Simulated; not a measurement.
# H_F in MgF₂ by PBEsol and r²SCAN

H on an F site (H_F) in MgF₂ (P4₂/mnm), in a supercell of 72 atoms, run with PBEsol and with r²SCAN, both on PBEsol geometries, the first with 2 × 2 × 2 k-points, the second with 1 × 1 × 1 k-points. Chemical potentials are those of the pure elements in each functional. For F that is the F-rich limit. Other conditions shift all charge states alike, by an amount that depends on the compounds of H too. Each panel has its own valence edge at zero. The table lists the levels that lie inside the gap in both.

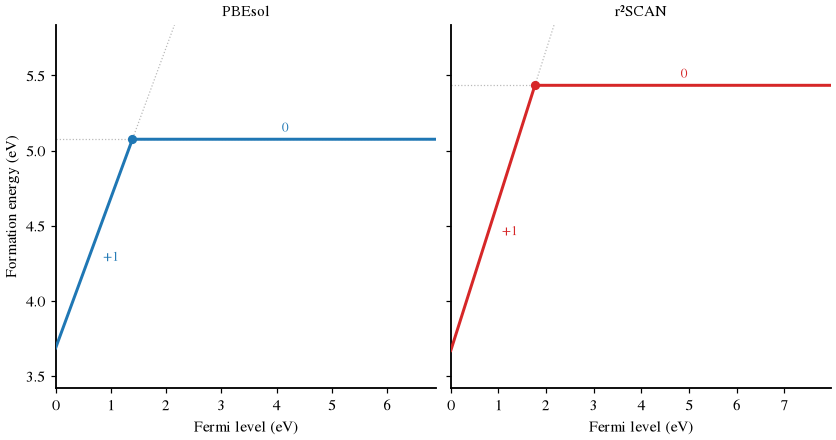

```
level above the valence edge (eV)  PBEsol  r²SCAN
                          ε(+1/0)    1.39    1.76
                              gap    6.89    7.98
```

The gap opens from 6.89 eV in PBEsol to 7.98 eV in r²SCAN. Through the gap the lowest state goes +1 → 0 in both. ε(+1/0) moves up by 0.38 eV, counted from each one's valence edge. Under these conditions the neutral defect costs 5.08 eV in PBEsol and 5.43 eV in r²SCAN. The k-points differ too, so differences of a tenth of an eV needn't come from the functional. Charge states from +1 to −1 were run. Charges whose carriers would sit in a band of the host aren't drawn. Dotted lines continue the other charge states.

Unless a measurement is named, the values are calculated.

Measured cost of this study's runs, whether or not they are used above, all on 4 threads of Arm Neoverse N1, shared host:

| run | level | formula | atoms | charge | k-mesh | cutoff | runs | wall time |
| --- | --- | --- | --- | --- | --- | --- | --- | --- |
| relaxation of atoms | PBEsol, spin-polarised | Mg24HF47 | 72 | -1 to +1 | 1×1×1 | 420 eV | 2 | 2.9 to 7 min each |
| relaxation of atoms | PBEsol | Mg24HF47 | 72 | 0 | 1×1×1 | 420 eV | 1 | 98 s |
| relaxation of atoms | PBEsol | MgF2 | 18 | 0 | 2×2×1 | 420 eV | 1 | 3.3 s |
| SCF and bands | PBEsol | MgF2 | 6 | 0 | 6×6×9 | 420 eV | 2 | 4.8 to 5.1 s each |
| SCF and fields at the nuclei, from a saved state | PBEsol, spin-polarised | Mg24HF47 | 72 | -1 to +1 | 2×2×2 | 420 eV | 2 | 4.5 to 5.5 min each |
| SCF, from a saved state | PBEsol | Mg24HF47 | 72 | 0 | 2×2×2 | 420 eV | 3 | 2.1 to 2.4 min each |
| SCF | PBEsol | MgF2 | 18 | 0 | 4×4×2 | 420 eV | 1 | 2.6 s |
| place-levels (post-processing) | PBEsol | Mg24HF47 | 72 | 0 | – | – | 1 | 0.56 s |
| SCF and fields at the nuclei | r2SCAN, spin-polarised | Mg24HF47 | 72 | -1 to +1 | 1×1×1 | 500 eV | 2 | 3.5 to 3.6 min each |
| SCF | r2SCAN | Mg24HF47 | 72 | 0 | 1×1×1 | 500 eV | 1 | 73 s |
| SCF and bands | r2SCAN | MgF2 | 6 | 0 | 2×2×3 | 500 eV | 1 | 10 s |
| place-levels (post-processing) | r2SCAN | Mg24HF47 | 72 | 0 | – | – | 1 | 0.32 s |

Each time is that of one step. Some steps read the files of earlier runs, which need not all be listed here.
